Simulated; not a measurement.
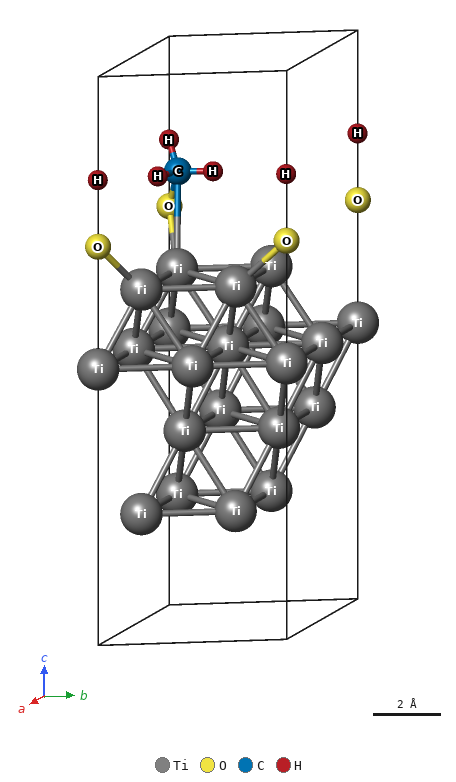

**Figure 1.** The starting structure (ball-and-stick view of the cell of the calculation, with the vacuum cut short, seen slightly off an axis). An atom can appear more than once, as a periodic image.

# Ti$_{16}$H$_{3}$CO: geometry relaxation (part 1 of 3)

System: Ti$_{16}$H$_{3}$CO (slab, 21 atoms in the cell).
Method: DFT PBE+D3(BJ), scalar-relativistic, plane waves, PAW, no spin polarisation.

The structure derives from an entry of the Crystallography Open Database. The input holds or restrains some coordinates. Forces given for the steps count only the free coordinates. It belongs to a series of runs on one base structure; here: OCH3 put at a hollow Ti-Ti-Ti site.

## The program's output
```
Engine: dft, x86_64-unknown-linux-gnu
Pseudopotentials: kind: paw
Pseudopotential: Ti, paw, valence charge 12, recommended cutoff 420 eV (normal), Ti.paw
Pseudopotential: O, paw, valence charge 6, recommended cutoff 420 eV (normal), O.paw
Pseudopotential: C, paw, valence charge 4, recommended cutoff 420 eV (normal), C.paw
Pseudopotential: H, paw, valence charge 1, recommended cutoff 420 eV (normal), H.paw
Functional definition: PBE
  parameter kappa = 0.804
  parameter beta = 0.06672455060314922
  exchange = pbe_x(kappa = kappa, mu = beta*pi^2/3)
  correlation = pbe_c(beta = beta)
Crystal: 21 atoms, lattice volume = 791.961 Å³
Basis set: ecut = 420 eV, 15549 PW (Γ), exchange–correlation on 80×80×384 points (8 copies of the dense FFT grid, shifted against one another)
Bands: 124, of which v1, the nominal top of the filled ones, is band 103 counted from 1 (102 counted from 0)
Symmetry: 1 space group operations
Space group: P1 (ITA 1), of the structure as read, at distance tolerance 9.3e-5 Å
k-points: 20 of 36 (time reversal used)
Non-local potential: Ti, projectors of the file, l = 0: 3, l = 1: 2, l = 2: 3, l = 3: 1
Non-local potential: O, projectors of the file, l = 0: 2, l = 1: 2, l = 2: 1
Non-local potential: C, projectors of the file, l = 0: 2, l = 1: 2, l = 2: 1
Non-local potential: H, projectors of the file, l = 0: 2, l = 1: 1
PAW form: soft (Blöchl's): semilocal exchange-correlation on the pseudo side does not see the compensation charge
PAW one-centre angular grid: Ti, 590 points (default); XC on 64 Gauss nodes
PAW one-centre angular grid: O, 110 points (default); XC on 64 Gauss nodes
PAW one-centre angular grid: C, 110 points (default); XC on 64 Gauss nodes
PAW one-centre angular grid: H, 110 points (default); XC on 64 Gauss nodes
Initial density: superposition of atomic densities (neutral atoms: chi_scale 0, normalization atom), corrected by the library's trained network
Initial wavefunctions: pseudopotential atomic-orbital guess
Functional: x = pbe(κ = 0.804, μ = 0.2195149727645171), c = pbe(β = 0.06672455060314922)
SCF iter   1: F=—  HF=-40862.808557 eV  |F-HF|=—  |Δ(HF+E_count)|=         —  Δρ=8.64e-3  dr2=9.50e0  ethr=1.77e-3  p=0.147 e·Å  D=3.36e-2 V/Å  ΔV_dip=-0.94 eV  dr2_dipole=3.25e0  V_vac-E_F(+/−)=3.39/4.33 eV  ⟨swp⟩=8.9  Hψ=11437  notcnv=0
efield: sawtooth ramp at fractional position 0.9709 (placed from the atoms, in the widest stretch of the axis that holds none; the zero of the levels goes with the place), width 0.0400; the density the first Hamiltonian is built on has a dipole p = 0.147 e·Å; the dipole correction subtracts the counter field D = 3.36e-2 V/Å, which shifts the + side's vacuum level by -0.94 eV against the − side's; the planar-averaged density in the ramp window peaks in size at 3.2e-5 e/Å³
preconditioner: auto → LDOS  [metal: Δε(μ)=0.033 eV  Ē_g=3.179 eV  σ=0.100 eV  W_gap=0.18  n_scr=108 (ndim 8)  ℏωp=11.4 eV  f_vac=0.567  D(μ)=32.79/eV (n_scr^D=294)  β→1.0]
SCF iter   2: F=—  HF=-40862.709565 eV  |F-HF|=—  |Δ(HF+E_count)|=   9.90e-2  Δρ=2.70e-3  dr2=6.87e-2  ethr=1.77e-3  p=0.206 e·Å  D=4.70e-2 V/Å  ΔV_dip=-1.32 eV  dr2_dipole=8.32e-4  V_vac-E_F(+/−)=3.21/4.52 eV  ⟨swp⟩=1.6  Hψ=2911  notcnv=0  defer=43
SCF iter   3: F=—  HF=-40862.714086 eV  |F-HF|=—  |Δ(HF+E_count)|=   4.52e-3  Δρ=1.22e-3  dr2=2.29e-2  ethr=3.35e-5  p=0.209 e·Å  D=4.78e-2 V/Å  ΔV_dip=-1.34 eV  dr2_dipole=2.06e-3  V_vac-E_F(+/−)=3.22/4.56 eV  ⟨swp⟩=2.0  Hψ=4513  notcnv=0  defer=91
SCF iter   4: F=—  HF=-40862.711360 eV  |F-HF|=—  |Δ(HF+E_count)|=   2.73e-3  Δρ=3.37e-4  dr2=3.80e-3  ethr=1.12e-5  p=0.215 e·Å  D=4.92e-2 V/Å  ΔV_dip=-1.38 eV  dr2_dipole=9.29e-4  V_vac-E_F(+/−)=3.20/4.58 eV  ⟨swp⟩=2.0  Hψ=3133  notcnv=0  defer=91
SCF iter   5: F=—  HF=-40862.711956 eV  |F-HF|=—  |Δ(HF+E_count)|=   5.96e-4  Δρ=1.73e-4  dr2=4.34e-4  ethr=1.86e-6  p=0.218 e·Å  D=4.97e-2 V/Å  ΔV_dip=-1.40 eV  dr2_dipole=1.02e-5  V_vac-E_F(+/−)=3.20/4.59 eV  ⟨swp⟩=2.0  Hψ=3286  notcnv=0  defer=54
SCF iter   6: F=—  HF=-40862.711969 eV  |F-HF|=—  |Δ(HF+E_count)|=   1.34e-5  Δρ=4.89e-5  dr2=2.45e-5  ethr=2.12e-7  p=0.219 e·Å  D=5.01e-2 V/Å  ΔV_dip=-1.41 eV  dr2_dipole=8.80e-8  V_vac-E_F(+/−)=3.19/4.60 eV  ⟨swp⟩=2.0  Hψ=3201  notcnv=0  defer=54
SCF iter   7: F=-40862.711989 eV  HF=-40862.711988 eV  |F-HF|=3.20e-7  |Δ(HF+E_count)|=   1.93e-5  Δρ=1.75e-5  dr2=3.19e-6  ethr=1.10e-8  p=0.220 e·Å  D=5.03e-2 V/Å  ΔV_dip=-1.41 eV  dr2_dipole=1.59e-7  V_vac-E_F(+/−)=3.19/4.60 eV  ⟨swp⟩=27.6  Hψ=25959  notcnv=0
SCF 1 converged in 7 iterations: F = -40862.711989 eV  dr2 = 3.19e-6
  greatest PAW one-centre occupation: 0.999 electrons in one spin orbital (limit 2), on the Ti atom at site 10 (counted from 0), in its partial waves of l = 0
relax step   1: F+E_penalty+E_count = -40862.71198881 eV  Δ(F+E_penalty+E_count) = +0.000e0 eV  max|allowed force component| = 2.334e0 eV/Å  Δτ_max = 0.0000 Å  (7 SCF iters, dr2 threshold 2.25e-5 eV, accepted)
Initial density: handed on by an earlier stage of this run
Initial wavefunctions: those handed on with the density
iter 1 solved again at ethr=7.50e-4 eV; its pass at ethr=3.10e-3 eV (dr2=1.54e0 eV) is discarded
SCF iter   1: F=—  HF=-40863.331942 eV  |F-HF|=—  |Δ(HF+E_count)|=         —  Δρ=1.11e-2  dr2=1.61e0  ethr=7.50e-4  p=0.220 e·Å  D=5.03e-2 V/Å  ΔV_dip=-1.41 eV  dr2_dipole=7.20e-2  V_vac-E_F(+/−)=3.20/4.61 eV  ⟨swp⟩=1.7  Hψ=8748  notcnv=0  defer=49
efield: sawtooth ramp at fractional position 0.9709 (handed on by an earlier solve), width 0.0400; the density the first Hamiltonian is built on has a dipole p = 0.220 e·Å; the dipole correction subtracts the counter field D = 5.03e-2 V/Å, which shifts the + side's vacuum level by -1.41 eV against the − side's; the planar-averaged density in the ramp window peaks in size at 4.2e-6 e/Å³
preconditioner: auto → LDOS  [metal: Δε(μ)=0.007 eV  Ē_g=3.198 eV  σ=0.100 eV  W_gap=0.04  n_scr=108 (ndim 8)  ℏωp=11.4 eV  f_vac=0.565  D(μ)=31.83/eV (n_scr^D=282)  β→1.0]
SCF iter   2: F=—  HF=-40863.211235 eV  |F-HF|=—  |Δ(HF+E_count)|=   1.21e-1  Δρ=3.58e-3  dr2=1.64e-1  ethr=7.50e-4  p=0.246 e·Å  D=5.62e-2 V/Å  ΔV_dip=-1.58 eV  dr2_dipole=9.84e-3  V_vac-E_F(+/−)=3.04/4.61 eV  ⟨swp⟩=2.1  Hψ=3470  notcnv=0  defer=49
SCF iter   3: F=—  HF=-40863.200950 eV  |F-HF|=—  |Δ(HF+E_count)|=   1.03e-2  Δρ=1.62e-3  dr2=5.87e-2  ethr=7.98e-5  p=0.251 e·Å  D=5.73e-2 V/Å  ΔV_dip=-1.61 eV  dr2_dipole=4.55e-3  V_vac-E_F(+/−)=3.00/4.61 eV  ⟨swp⟩=2.1  Hψ=4046  notcnv=0  defer=88
SCF iter   4: F=—  HF=-40863.197451 eV  |F-HF|=—  |Δ(HF+E_count)|=   3.50e-3  Δρ=6.59e-4  dr2=1.08e-2  ethr=2.86e-5  p=0.253 e·Å  D=5.79e-2 V/Å  ΔV_dip=-1.62 eV  dr2_dipole=1.56e-3  V_vac-E_F(+/−)=2.99/4.61 eV  ⟨swp⟩=2.0  Hψ=3066  notcnv=0  defer=88
SCF iter   5: F=—  HF=-40863.197028 eV  |F-HF|=—  |Δ(HF+E_count)|=   4.23e-4  Δρ=1.93e-4  dr2=1.15e-3  ethr=5.27e-6  p=0.255 e·Å  D=5.83e-2 V/Å  ΔV_dip=-1.63 eV  dr2_dipole=1.59e-4  V_vac-E_F(+/−)=2.98/4.61 eV  ⟨swp⟩=2.0  Hψ=3136  notcnv=0  defer=88
SCF iter   6: F=-40863.196947 eV  HF=-40863.196967 eV  |F-HF|=2.00e-5  |Δ(HF+E_count)|=   6.11e-5  Δρ=6.14e-5  dr2=5.44e-5  ethr=4.88e-8  p=0.256 e·Å  D=5.84e-2 V/Å  ΔV_dip=-1.64 eV  dr2_dipole=1.19e-6  V_vac-E_F(+/−)=2.97/4.61 eV  ⟨swp⟩=27.1  Hψ=28882  notcnv=0
SCF 2 converged in 6 iterations: F = -40863.196947 eV  dr2 = 5.44e-5
[... from here on the iterations of each SCF are left out, up to the last one ...]
relax step   2: F+E_penalty+E_count = -40863.19694654 eV  Δ(F+E_penalty+E_count) = -4.850e-1 eV  max|allowed force component| = 7.618e-1 eV/Å  Δτ_max = 0.1902 Å  (6 SCF iters, dr2 threshold 1.00e-4 eV, accepted)
efield: sawtooth ramp at fractional position 0.9709 (handed on by an earlier solve), width 0.0400; the density the first Hamiltonian is built on has a dipole p = 0.256 e·Å; the dipole correction subtracts the counter field D = 5.84e-2 V/Å, which shifts the + side's vacuum level by -1.64 eV against the − side's; the planar-averaged density in the ramp window peaks in size at 3.1e-6 e/Å³
preconditioner: auto → LDOS  [metal: Δε(μ)=0.003 eV  Ē_g=3.256 eV  σ=0.100 eV  W_gap=0.02  n_scr=108 (ndim 8)  ℏωp=11.4 eV  f_vac=0.564  D(μ)=31.02/eV (n_scr^D=268)  β→1.0]
SCF 3 converged in 6 iterations: F = -40863.271925 eV  dr2 = 1.86e-5
relax step   3: F+E_penalty+E_count = -40863.27192460 eV  Δ(F+E_penalty+E_count) = -7.498e-2 eV  max|allowed force component| = 4.005e-1 eV/Å  Δτ_max = 0.1905 Å  (6 SCF iters, dr2 threshold 3.63e-5 eV, accepted)
efield: sawtooth ramp at fractional position 0.9709 (handed on by an earlier solve), width 0.0400; the density the first Hamiltonian is built on has a dipole p = 0.269 e·Å; the dipole correction subtracts the counter field D = 6.15e-2 V/Å, which shifts the + side's vacuum level by -1.73 eV against the − side's; the planar-averaged density in the ramp window peaks in size at 2.3e-6 e/Å³
preconditioner: auto → LDOS  [metal: Δε(μ)=0.001 eV  Ē_g=3.275 eV  σ=0.100 eV  W_gap=0.00  n_scr=108 (ndim 8)  ℏωp=11.4 eV  f_vac=0.563  D(μ)=30.41/eV (n_scr^D=268)  β→1.0]
SCF 4 converged in 6 iterations: F = -40863.314252 eV  dr2 = 6.98e-6
relax step   4: F+E_penalty+E_count = -40863.31425151 eV  Δ(F+E_penalty+E_count) = -4.233e-2 eV  max|allowed force component| = 3.081e-1 eV/Å  Δτ_max = 0.1948 Å  (6 SCF iters, dr2 threshold 1.71e-5 eV, accepted)
efield: sawtooth ramp at fractional position 0.9709 (handed on by an earlier solve), width 0.0400; the density the first Hamiltonian is built on has a dipole p = 0.264 e·Å; the dipole correction subtracts the counter field D = 6.02e-2 V/Å, which shifts the + side's vacuum level by -1.69 eV against the − side's; the planar-averaged density in the ramp window peaks in size at 1.8e-6 e/Å³
preconditioner: auto → LDOS  [metal: Δε(μ)=0.005 eV  Ē_g=3.270 eV  σ=0.100 eV  W_gap=0.03  n_scr=108 (ndim 8)  ℏωp=11.4 eV  f_vac=0.562  D(μ)=30.33/eV (n_scr^D=268)  β→1.0]
SCF 5 converged in 5 iterations: F = -40863.337145 eV  dr2 = 1.51e-5
  Residual-converged pass: ⟨swp⟩=1.1  Hψ=2563  notcnv=0  max |occ|·‖R‖ = 7.0e-9 eV (tolerance 1.0e-8 eV)  dr2=1.51e-5  dr2_onsite=2.25e-7  max |Δocc| = 6.1e-11
relax step   5: F+E_penalty+E_count = -40863.33714466 eV  Δ(F+E_penalty+E_count) = -2.289e-2 eV  max|allowed force component| = 1.984e-1 eV/Å  Δτ_max = 0.1954 Å  (5 SCF iters, dr2 threshold 2.62e-5 eV, accepted)
efield: sawtooth ramp at fractional position 0.9709 (handed on by an earlier solve), width 0.0400; the density the first Hamiltonian is built on has a dipole p = 0.261 e·Å; the dipole correction subtracts the counter field D = 5.96e-2 V/Å, which shifts the + side's vacuum level by -1.67 eV against the − side's; the planar-averaged density in the ramp window peaks in size at 2.7e-6 e/Å³
preconditioner: auto → LDOS  [metal: Δε(μ)=0.005 eV  Ē_g=3.269 eV  σ=0.100 eV  W_gap=0.03  n_scr=108 (ndim 8)  ℏωp=11.4 eV  f_vac=0.562  D(μ)=30.27/eV (n_scr^D=268)  β→1.0]
SCF 6 converged in 6 iterations: F = -40863.349179 eV  dr2 = 4.74e-6
relax step   6: F+E_penalty+E_count = -40863.34917899 eV  Δ(F+E_penalty+E_count) = -1.203e-2 eV  max|allowed force component| = 2.397e-1 eV/Å  Δτ_max = 0.1951 Å  (6 SCF iters, dr2 threshold 1.63e-5 eV, accepted)
efield: sawtooth ramp at fractional position 0.9709 (handed on by an earlier solve), width 0.0400; the density the first Hamiltonian is built on has a dipole p = 0.260 e·Å; the dipole correction subtracts the counter field D = 5.93e-2 V/Å, which shifts the + side's vacuum level by -1.66 eV against the − side's; the planar-averaged density in the ramp window peaks in size at 3.6e-6 e/Å³
preconditioner: auto → LDOS  [metal: Δε(μ)=0.004 eV  Ē_g=3.268 eV  σ=0.100 eV  W_gap=0.02  n_scr=108 (ndim 8)  ℏωp=11.4 eV  f_vac=0.562  D(μ)=30.20/eV (n_scr^D=256)  β→1.0]
SCF 7 converged in 5 iterations: F = -40863.352875 eV  dr2 = 8.47e-6
relax step   7: F+E_penalty+E_count = -40863.35287461 eV  Δ(F+E_penalty+E_count) = -3.696e-3 eV  max|allowed force component| = 1.407e-1 eV/Å  Δτ_max = 0.1248 Å  (5 SCF iters, dr2 threshold 2.38e-5 eV, accepted)
efield: sawtooth ramp at fractional position 0.9709 (handed on by an earlier solve), width 0.0400; the density the first Hamiltonian is built on has a dipole p = 0.260 e·Å; the dipole correction subtracts the counter field D = 5.94e-2 V/Å, which shifts the + side's vacuum level by -1.67 eV against the − side's; the planar-averaged density in the ramp window peaks in size at 3.7e-6 e/Å³
preconditioner: auto → LDOS  [metal: Δε(μ)=0.019 eV  Ē_g=3.264 eV  σ=0.100 eV  W_gap=0.10  n_scr=108 (ndim 8)  ℏωp=11.4 eV  f_vac=0.562  D(μ)=30.21/eV (n_scr^D=256)  β→1.0]
SCF 8 converged in 5 iterations: F = -40863.353606 eV  dr2 = 1.54e-6
relax step   8: F+E_penalty+E_count = -40863.35360598 eV  Δ(F+E_penalty+E_count) = -7.314e-4 eV  max|allowed force component| = 7.589e-2 eV/Å  Δτ_max = 0.0278 Å  (5 SCF iters, dr2 threshold 6.83e-6 eV, accepted)
efield: sawtooth ramp at fractional position 0.9709 (handed on by an earlier solve), width 0.0400; the density the first Hamiltonian is built on has a dipole p = 0.258 e·Å; the dipole correction subtracts the counter field D = 5.90e-2 V/Å, which shifts the + side's vacuum level by -1.66 eV against the − side's; the planar-averaged density in the ramp window peaks in size at 3.7e-6 e/Å³
preconditioner: auto → LDOS  [metal: Δε(μ)=0.018 eV  Ē_g=3.262 eV  σ=0.100 eV  W_gap=0.10  n_scr=108 (ndim 8)  ℏωp=11.4 eV  f_vac=0.562  D(μ)=30.19/eV (n_scr^D=256)  β→1.0]
SCF 9 converged in 5 iterations: F = -40863.353796 eV  dr2 = 4.82e-7
  Residual-converged pass: ⟨swp⟩=1.0  Hψ=2560  notcnv=0  max |occ|·‖R‖ = 7.0e-9 eV (tolerance 1.0e-8 eV)  dr2=4.82e-7  dr2_onsite=1.14e-8  max |Δocc| = 2.4e-11
relax step   9: F+E_penalty+E_count = -40863.35379605 eV  Δ(F+E_penalty+E_count) = -1.901e-4 eV  max|allowed force component| = 4.604e-3 eV/Å  Δτ_max = 0.0179 Å  (5 SCF iters, dr2 threshold 1.68e-6 eV, accepted)
iter 1 solved again at ethr=2.58e-10 eV; its pass at ethr=3.10e-3 eV (dr2=5.29e-7 eV) is discarded
SCF iter   1: F=—  HF=-40863.353731 eV  |F-HF|=—  |Δ(HF+E_count)|=         —  Δρ=5.05e-6  dr2=5.30e-7  ethr=2.58e-10  p=0.258 e·Å  D=5.89e-2 V/Å  ΔV_dip=-1.65 eV  dr2_dipole=4.67e-8  V_vac-E_F(+/−)=2.97/4.62 eV  ⟨swp⟩=1.0  Hψ=5880  notcnv=0
efield: sawtooth ramp at fractional position 0.9709 (handed on by an earlier solve), width 0.0400; the density the first Hamiltonian is built on has a dipole p = 0.258 e·Å; the dipole correction subtracts the counter field D = 5.89e-2 V/Å, which shifts the + side's vacuum level by -1.65 eV against the − side's; the planar-averaged density in the ramp window peaks in size at 3.6e-6 e/Å³
preconditioner: auto → LDOS  [metal: Δε(μ)=0.020 eV  Ē_g=3.262 eV  σ=0.100 eV  W_gap=0.11  n_scr=108 (ndim 8)  ℏωp=11.4 eV  f_vac=0.562  D(μ)=30.21/eV (n_scr^D=256)  β→1.0]
SCF iter   2: F=—  HF=-40863.353796 eV  |F-HF|=—  |Δ(HF+E_count)|=   6.56e-5  Δρ=4.58e-6  dr2=2.82e-7  ethr=2.58e-10  p=0.258 e·Å  D=5.89e-2 V/Å  ΔV_dip=-1.65 eV  dr2_dipole=9.40e-10  V_vac-E_F(+/−)=2.97/4.62 eV  ⟨swp⟩=2.1  Hψ=4127  notcnv=0
SCF iter   3: F=-40863.353796 eV  HF=-40863.353796 eV  |F-HF|=2.10e-8  |Δ(HF+E_count)|=   3.37e-8  Δρ=1.23e-6  dr2=2.73e-8  ethr=4.88e-11  p=0.258 e·Å  D=5.89e-2 V/Å  ΔV_dip=-1.65 eV  dr2_dipole=7.43e-10  V_vac-E_F(+/−)=2.97/4.62 eV  ⟨swp⟩=10.0  Hψ=17031  notcnv=0
SCF 10 converged in 3 iterations: F = -40863.353796 eV  dr2 = 2.73e-8
relax step  10: F+E_penalty+E_count = -40863.35379642 eV  Δ(F+E_penalty+E_count) = -3.648e-7 eV  max|allowed force component| = 4.586e-3 eV/Å  Δτ_max = 0.0000 Å  (3 SCF iters, accepted)
```

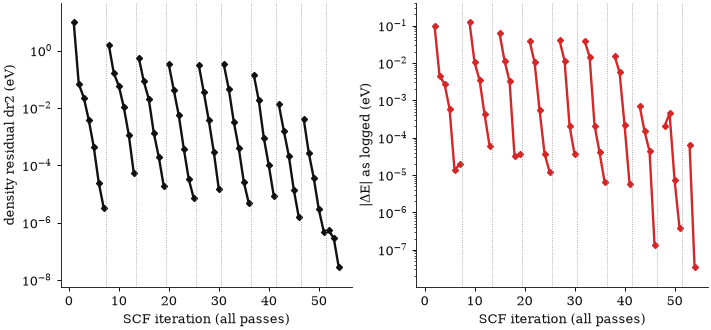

**Figure 2.** Convergence of the self-consistent field: density residual dr2 and size of the energy change against the SCF iteration. The dotted lines part the SCF passes of the relaxation: geometry steps, rejected trials and re-solves on a re-selected basis. The 10 passes take 3 to 7 iterations each, 54 in all.

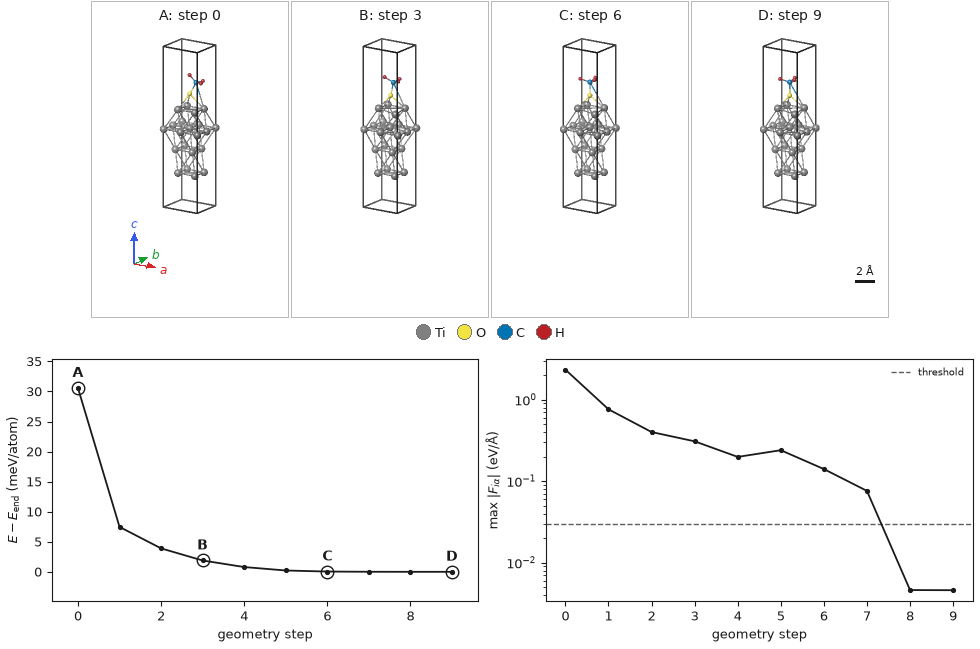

**Figure 3.** Frames of the restrained relaxation (ball-and-stick view of the cell of the calculation, with the vacuum cut short (origin shifted), seen slightly off an axis) above the curves, on which the letters mark them (the first geometry is step 0 here and step 1 in the log).

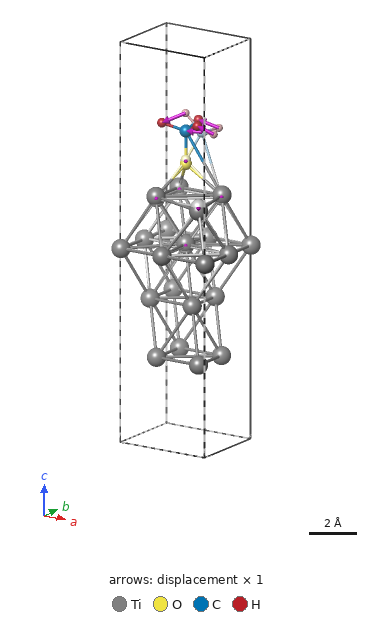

**Figure 4.** Start (faint) and end (solid) with the displacements as pink arrows, at true length (ball-and-stick view of the cell of the calculation, with the vacuum cut short (origin shifted), seen slightly off an axis). The largest move is that of H19, 1.11 Å. By element the largest moves are H 1.11 Å, C 0.70 Å, Ti 0.18 Å, O 0.17 Å. The cell doesn't change. Distances before and after: Ti14–C18 2.957 → 3.184 Å, Ti14–O17 2.270 → 2.098 Å, Ti11–Ti15 2.766 → 2.867 Å, Ti11–Ti13 2.766 → 2.666 Å. Among the angles that change: Ti14–O17–C18 104.3° → 127.3°, Ti15–O17–C18 147.4° → 126.9°, Ti14–C18–H19 155.8° → 138.2°. The energy falls by 30.6 meV per atom in 9 geometry steps. Largest force component: 2.3 eV/Å at the start, 0.0046 eV/Å at the end. (Atoms are counted from 1 in the order of the input.)

A run of the PBE+D3(BJ) relaxation behind this (21 atoms in its input) took 8.3 min of wall time on 4 threads of Intel Xeon Platinum 8488C (Sapphire Rapids), with a peak memory of 3 GiB. Launch command: `dft run input.yaml --threads 4 --pin off --max-ram 10240MiB --backend cpu --events-out ev --progress --plain --runs-dir out`. The host was shared, and the program was a development build.
